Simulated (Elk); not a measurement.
## Magnetic state of CrCl3 from several starts

Does CrCl3 prefer parallel or opposed moments, or none?

Calculated with Elk 11.2.3 (patched build); PBE with U = 3.50 eV on Cr d; all-electron APW+lo, Dirac cores, scalar-relativistic bands.

## 1. Starting point

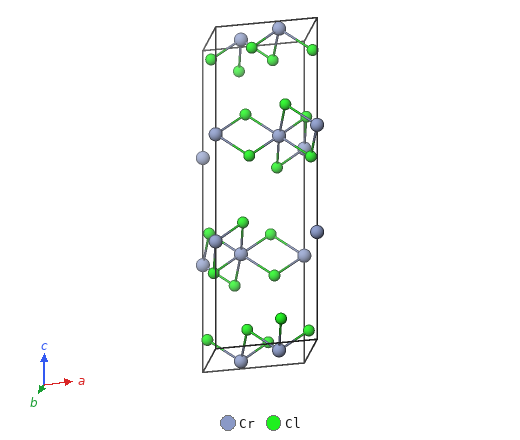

Start, viewed from a free direction; chromium light blue, chlorine green. This picture shows the conventional cell, with its axes. Bonds to atoms that aren't drawn are left out. Some periodic images of atoms are drawn too.

The cell comes from a database of computed structures and need not be the stable phase.

## 2. Run 1 (ferro ++)

The parallel start comes first: it fits the smallest cell, keeps the most symmetry and shows whether parallel moments form. A Hubbard U of customary size acts on the open shell; it was not fitted to this crystal.

The last three numbers of an atom's line are a seed field in its sphere. It points against the wanted moment and shrinks by the factor reducebf each loop.

File elk.in:

```
tasks
  0
  33
  73

xctype
  20

rgkmax
  7.0

nempty
  8

swidth
  0.003675

reducebf
  0.6

epsengy
  1e-05

maxscl
  100

lmaxi
  3

spinpol
  .true.

sppath
  './'

avec
  5.66550291477 3.27097963298 11.26604901093
  -5.66550291477 3.27097963298 11.26604901093
  0.00000000000 -6.54195926596 11.26604901093

atoms
  2
  'Cr.in'
  2
  0.3334694100 0.3334694100 0.3334694100   0.000000 0.000000 -0.300000
  0.6665305900 0.6665305900 0.6665305900   0.000000 0.000000 -0.300000
  'Cl.in'
  6
  0.7189922000 0.0743753200 0.4306540800   0.000000 0.000000 0.000000
  0.9256246800 0.5693459200 0.2810078000   0.000000 0.000000 0.000000
  0.0743753200 0.4306540800 0.7189922000   0.000000 0.000000 0.000000
  0.5693459200 0.2810078000 0.9256246800   0.000000 0.000000 0.000000
  0.2810078000 0.9256246800 0.5693459200   0.000000 0.000000 0.000000
  0.4306540800 0.7189922000 0.0743753200   0.000000 0.000000 0.000000

ngridk
  6 6 6

dft+u
  1 1
  1 2 0.128623 0.000000

plot3d
  0 0 0
  1 0 0
  0 1 0
  0 0 1
  35 35 35
```

Started as:

```sh
> OMP_NUM_THREADS=4 elk
```

Numbers of over 12 decimals in the logs are rounded to 6 here.

The log of the run:

```text
Warning(init1): few empty states an atom for a second variation :    8.000000000
 they are its basis, with spin, DFT+U, afieldc (12 by default), in Hartree-Fock and RDMFT; 30 and more for pressures
Warning(gndstate): forces or DFT+U at lmaxo under 8 : 6
  [figures from our tests cut]: type lmaxo 8 and lmaxapw 10

--- INFO.OUT ---
┌─────────────────────────┐
│ Elk code version 11.2.3 │
└─────────────────────────┘

All units are atomic (Hartree, Bohr, etc.)

┌─────────────────────────────────────────────────┐
│ Ground-state run starting from atomic densities │
└─────────────────────────────────────────────────┘

Lattice vectors :
   5.665502915       3.270979633       11.26604901
  -5.665502915       3.270979633       11.26604901
   0.000000000      -6.541959266       11.26604901

Reciprocal lattice vectors :
  0.5545125827      0.3201479889      0.1859032479
 -0.5545125827      0.3201479889      0.1859032479
  0.7889288700E-17 -0.6402959778      0.1859032479

Unit cell volume      :    1252.677261
Brillouin zone volume :   0.1980160583

Muffin-tin inner radius fraction :   0.1000000000E-01

Nuclei treated as point charges

Species : 1 (Cr)
 parameters loaded from : Cr.in
 name : chromium
 nuclear charge    :   -24.00000000
 electronic charge :    24.00000000
 atomic mass :    94783.09202
 muffin-tin radius :    2.291611510
 number of radial points in muffin-tin :    993
 inner part over the whole radius :   0.9993740016E-02
 number on inner part of muffin-tin    :    699
 approximate nuclear radius :   0.6987106690E-04
 number of mesh points to nuclear radius :    329
 atomic positions (lattice), magnetic fields (Cartesian) :
  1 :   0.33346941  0.33346941  0.33346941    0.00000000  0.00000000 -0.30000000
  2 :  -0.33346941 -0.33346941 -0.33346941    0.00000000  0.00000000 -0.30000000

Species : 2 (Cl)
 parameters loaded from : Cl.in
 name : chlorine
 nuclear charge    :   -17.00000000
 electronic charge :    17.00000000
 atomic mass :    64626.86550
 muffin-tin radius :    2.100643884
 number of radial points in muffin-tin :    793
 inner part over the whole radius :   0.9938128158E-02
 number on inner part of muffin-tin    :    554
 approximate nuclear radius :   0.6305718926E-04
 number of mesh points to nuclear radius :    253
 atomic positions (lattice), magnetic fields (Cartesian) :
  1 :  -0.28100780  0.07437532  0.43065408    0.00000000  0.00000000  0.00000000
  2 :  -0.07437532 -0.43065408  0.28100780    0.00000000  0.00000000  0.00000000
  3 :   0.07437532  0.43065408 -0.28100780    0.00000000  0.00000000  0.00000000
  4 :  -0.43065408  0.28100780 -0.07437532    0.00000000  0.00000000  0.00000000
  5 :   0.28100780 -0.07437532 -0.43065408    0.00000000  0.00000000  0.00000000
  6 :   0.43065408 -0.28100780  0.07437532    0.00000000  0.00000000  0.00000000

Total number of atoms per unit cell :    8
Total muffin-tin volume :    333.7872930
 ratio of muffin-tin to unit cell volume :   0.2664591300

Spin treatment :
 spin-polarised
 global magnetic field (Cartesian) :    0.000000000       0.000000000       0.000000000
 collinear magnetisation in z-direction

Number of Bravais lattice symmetries :   12
Number of crystal symmetries         :    6
Crystal has inversion symmetry
Real symmetric eigensolver will be used

k-point grid :      6     6     6
k-point offset :    0.000000000       0.000000000       0.000000000
k-point set is reduced with full crystal symmetry group
Total number of k-points :       40

Muffin-tin radius times maximum |G+k| :    7.000000000
 using average radius
Maximum |G+k| for APW functions       :    3.258260239
Maximum (1/2)|G+k|²                   :    5.308129892
Maximum |G| for potential and density :    12.00000000
Constant for pseudocharge density :    7
 order of it for each species :   14  14
 order of it for pair densities of each species (exact exchange by exxq0 0: 14) :   11   9
Radial integration step length :    1

G-vector grid sizes :     50    50    50
Number of G-vectors :    36529

Maximum angular momentum used for
 APW functions            :    8
 outer part of muffin-tin :    6
 inner part of muffin-tin :    3

Total nuclear charge    :   -150.0000000
Total core charge       :    80.00000000
Total valence charge    :    70.00000000
Total excess charge     :    0.000000000
Total electronic charge :    150.0000000

Effective Wigner radius, rₛ :    1.258596274

Number of empty states         :     64
Total number of valence states :    200
Total number of core states    :     80

Third-order local-orbitals added for an l without core states : T
Total number of local-orbitals :     76

Exchange-correlation functional :     20     0     0
 Perdew-Burke-Ernzerhof, Phys. Rev. Lett. 77, 3865 (1996)
 gradient requirement :    1
 generalised gradient approximation (GGA)

DFT+U calculation
 fully localised limit (FLL)
 see Phys. Rev. B 52, R5467 (1995)
 species : 1 (Cr), l = 2, U =   0.12862300, J =   0.00000000

Smearing type :    3
 Fermi-Dirac
Smearing width :   0.3675000000E-02
Effective electronic temperature (K) :    1160.473216

Mixing type :    3
 Broyden mixing, J. Phys. A: Math. Gen. 17, L317 (1984)

Kohn-Sham potential initialised from atomic data

┌──────────────────────────────┐
│ Self-consistent loop started │
└──────────────────────────────┘

┌─────────────────┐
│ Loop number : 1 │
└─────────────────┘

Energies :
 Fermi                       :     0.81395330578835E-01
 sum of occupied eigenvalues :     -2812.5189944954
 electron kinetic            :      4899.1608654163
 core electron kinetic       :      4595.6135901891
 Coulomb                     :     -9505.0807007838
 Coulomb potential           :     -7380.2279691688
 nuclear-nuclear             :     -633.33498166772
 electron-nuclear            :     -10378.201104026
 Hartree                     :      1506.4553849104
 Madelung                    :     -5814.9667161994
 xc potential                :     -331.23645793240
 xc effective B-field        :    -0.288184
 external B-field            :      0.000000
 exchange                    :     -259.69942116761
 correlation                 :     -6.135326
 DFT+U                       :     0.254402
 electron entropic           :    -0.13455447225467E-02
 total energy                :     -4871.5015265254
 (external B-field energy excluded from total)

Density of states at Fermi energy :    19.35096554
 (states/Hartree/unit cell)

Estimated indirect band gap :   0.2097541692E-01
 from k-point 17 to k-point 4
Estimated direct band gap   :   0.2169026328E-01
 at k-point 4

Charges :
 core                        :    80.00000000
 valence                     :    70.00000000
 interstitial                :    13.41999944
[...]
electron entropic           :    -0.53640956079710E-06
 total energy                :     -4880.9712598479
 (external B-field energy excluded from total)

Density of states at Fermi energy :   0.2825600654E-02
 (states/Hartree/unit cell)

Estimated indirect band gap :   0.8694259119E-01
 from k-point 17 to k-point 21
Estimated direct band gap   :   0.8738799840E-01
 at k-point 17

Charges :
 core                        :    80.00000000
 valence                     :    70.00000000
 interstitial                :    13.33032342
 muffin-tins (core leakage)
  species : 1 (Cr)
   atom 1                    :    21.48604434     ( -0.2207890351E-06)
   atom 2                    :    21.48604434     ( -0.2207890351E-06)
  species : 2 (Cl)
   atom 1                    :    15.61626465     (  0.3182320989E-04)
   atom 2                    :    15.61626465     (  0.3182320989E-04)
   atom 3                    :    15.61626465     (  0.3182320989E-04)
   atom 4                    :    15.61626465     (  0.3182320989E-04)
   atom 5                    :    15.61626465     (  0.3182320989E-04)
   atom 6                    :    15.61626465     (  0.3182320989E-04)
 total in muffin-tins        :    136.6696766
 total calculated charge     :    150.0007899
 total charge                :    150.0000000
 error                       :   0.7898841844E-03

Moments :
 interstitial                :   0.7223610310
 muffin-tins
  species : 1 (Cr)
   atom 1                    :    2.547688562
   atom 2                    :    2.547688562
  species : 2 (Cl)
   atom 1                    :   0.3023779836E-01
   atom 2                    :   0.3023779836E-01
   atom 3                    :   0.3023779836E-01
   atom 4                    :   0.3023779836E-01
   atom 5                    :   0.3023779836E-01
   atom 6                    :   0.3023779836E-01
 total in muffin-tins        :    5.276803914
 total moment                :    5.999164945

RMS change in Kohn-Sham potential (target) :    3.511490581     (  0.1000000000E-05)
Absolute change in total energy (target)   :    9.469733323     (  0.1000000000E-04)

[... loops 3 to 21 left out ...]

┌──────────────────┐
│ Loop number : 22 │
└──────────────────┘

Energies :
 Fermi                       :     0.77374313811182E-01
 sum of occupied eigenvalues :     -2801.9305917836
 electron kinetic            :      4909.2031833754
 core electron kinetic       :      4594.0423572516
 Coulomb                     :     -9513.6707167410
 Coulomb potential           :     -7365.6964960895
 nuclear-nuclear             :     -633.33498166772
 electron-nuclear            :     -10409.772002247
 Hartree                     :      1529.4362671738
 Madelung                    :     -5830.8224686962
 xc potential                :     -345.05222914249
 xc effective B-field        :    -0.385050
 external B-field            :      0.000000
 exchange                    :     -260.69386865211
 correlation                 :     -6.146210
 DFT+U                       :     0.351631
 electron entropic           :    -0.14178890643916E-06
 total energy                :     -4870.9559814384
 (external B-field energy excluded from total)

Density of states at Fermi energy :   0.6739075162E-03
 (states/Hartree/unit cell)

Estimated indirect band gap :   0.9930580054E-01
 from k-point 4 to k-point 16
Estimated direct band gap   :   0.1003281525
 at k-point 31

Charges :
 core                        :    80.00000000
 valence                     :    70.00000000
 interstitial                :    12.87836762
 muffin-tins (core leakage)
  species : 1 (Cr)
   atom 1                    :    22.32999894     ( -0.2207925718E-06)
   atom 2                    :    22.32999894     ( -0.2207925718E-06)
  species : 2 (Cl)
   atom 1                    :    15.41027242     (  0.3217087004E-04)
   atom 2                    :    15.41027242     (  0.3217087004E-04)
   atom 3                    :    15.41027242     (  0.3217087004E-04)
   atom 4                    :    15.41027242     (  0.3217087004E-04)
   atom 5                    :    15.41027242     (  0.3217087004E-04)
   atom 6                    :    15.41027242     (  0.3217087004E-04)
 total in muffin-tins        :    137.1216324
 total calculated charge     :    150.0014267
 total charge                :    150.0000000
 error                       :   0.1426744203E-02

Moments :
 interstitial                :   0.3769906724
 muffin-tins
  species : 1 (Cr)
   atom 1                    :    2.916751510
   atom 2                    :    2.916751510
  species : 2 (Cl)
   atom 1                    :  -0.3515391645E-01
   atom 2                    :  -0.3515391645E-01
   atom 3                    :  -0.3515391645E-01
   atom 4                    :  -0.3515391645E-01
   atom 5                    :  -0.3515391645E-01
   atom 6                    :  -0.3515391645E-01
 total in muffin-tins        :    5.622579521
 total moment                :    5.999570193

RMS change in Kohn-Sham potential (target) :   0.1038711164E-06 (  0.1000000000E-05)
Absolute change in total energy (target)   :   0.5073616194E-07 (  0.1000000000E-04)

Convergence targets achieved

┌──────────────────┐
│ Loop number : 23 │
└──────────────────┘

Energies :
 Fermi                       :     0.77374366317628E-01
 sum of occupied eigenvalues :     -2801.9305902308
 electron kinetic            :      4909.2031828581
 core electron kinetic       :      4594.0423585635
 Coulomb                     :     -9513.6707126851
 Coulomb potential           :     -7365.6965034617
 nuclear-nuclear             :     -633.33498166772
 electron-nuclear            :     -10409.771986711
 Hartree                     :      1529.4362556938
 Madelung                    :     -5830.8224609542
 xc potential                :     -345.05222018092
 xc effective B-field        :    -0.385049
 external B-field            :      0.000000
 exchange                    :     -260.69386809261
 correlation                 :     -6.146210
 DFT+U                       :     0.351631
 electron entropic           :    -0.14178699275691E-06
 total energy                :     -4870.9559774062
 (external B-field energy excluded from total)

Density of states at Fermi energy :   0.6738977994E-03
 (states/Hartree/unit cell)

Estimated indirect band gap :   0.9930586488E-01
 from k-point 4 to k-point 16
Estimated direct band gap   :   0.1003282348
 at k-point 31

Charges :
 core                        :    80.00000000
 valence                     :    70.00000000
 interstitial                :    12.87836776
 muffin-tins (core leakage)
  species : 1 (Cr)
   atom 1                    :    22.32999851     ( -0.2207926624E-06)
   atom 2                    :    22.32999851     ( -0.2207926624E-06)
  species : 2 (Cl)
   atom 1                    :    15.41027254     (  0.3217086910E-04)
   atom 2                    :    15.41027254     (  0.3217086910E-04)
   atom 3                    :    15.41027254     (  0.3217086910E-04)
   atom 4                    :    15.41027254     (  0.3217086910E-04)
   atom 5                    :    15.41027254     (  0.3217086910E-04)
   atom 6                    :    15.41027254     (  0.3217086910E-04)
 total in muffin-tins        :    137.1216322
 total calculated charge     :    150.0014267
 total charge                :    150.0000000
 error                       :   0.1426745221E-02

Moments :
 interstitial                :   0.3769904568
 muffin-tins
  species : 1 (Cr)
   atom 1                    :    2.916749858
   atom 2                    :    2.916749858
  species : 2 (Cl)
   atom 1                    :  -0.3515332988E-01
   atom 2                    :  -0.3515332988E-01
   atom 3                    :  -0.3515332988E-01
   atom 4                    :  -0.3515332988E-01
   atom 5                    :  -0.3515332988E-01
   atom 6                    :  -0.3515332988E-01
 total in muffin-tins        :    5.622579737
 total moment                :    5.999570194

┌──────────────────────────────┐
│ Self-consistent loop stopped │
└──────────────────────────────┘

Warning : forces or DFT+U at lmaxo under 8 : 6

Wrote STATE.OUT
```

It took 14 min on 4 threads of Arm Neoverse V1, shared host; peak memory 0.62 GiB; 51 min of CPU time.

Spin moment in the muffin-tin sphere by atom:

```
atom  spin moment in the muffin-tin sphere (μB)
 Cr1                                       2.92
 Cr2                                       2.92
 Cl3                                      -0.04
 Cl4                                      -0.04
 Cl5                                      -0.04
 Cl6                                      -0.04
 Cl7                                      -0.04
 Cl8                                      -0.04
```

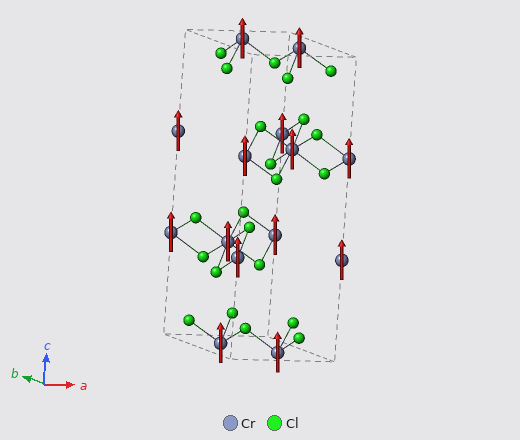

Spin moment in the muffin-tin sphere as arrows, the longest 2.92 μB. Up and down stand for the sign. Arrows give size and sign along the axis of quantisation, drawn up and down the page. Bonds to atoms that aren't drawn are left out. Some periodic images of atoms are drawn too.

This step gave:

- density of states at the Fermi level: 2.48e-5 states/eV/cell
- moment between the spheres: 0.3770 μB
- magnetization: 6.000 μB
- final state: ferromagnetic

After 23 cycles the largest moment stands at 2.92 μB.

(Continued in part 2 of 2.)

[Logs and program files are shortened in this print: banners, set-up blocks, solver, clock and traceback lines can be left out without a mark of their own.]

[Logs are printed without paths, hosts, clocks, repeated set-up lines and the standing remarks that a program may print on its own settings, such as how far it seeks lower states.]

[Hosts, paths, dates, database ids (printed as entryN), source tags and the programs' standing remarks are cut or masked in the printed files.]

[Where a cell is said to come from a database of computed structures, the database is the Materials Project.]
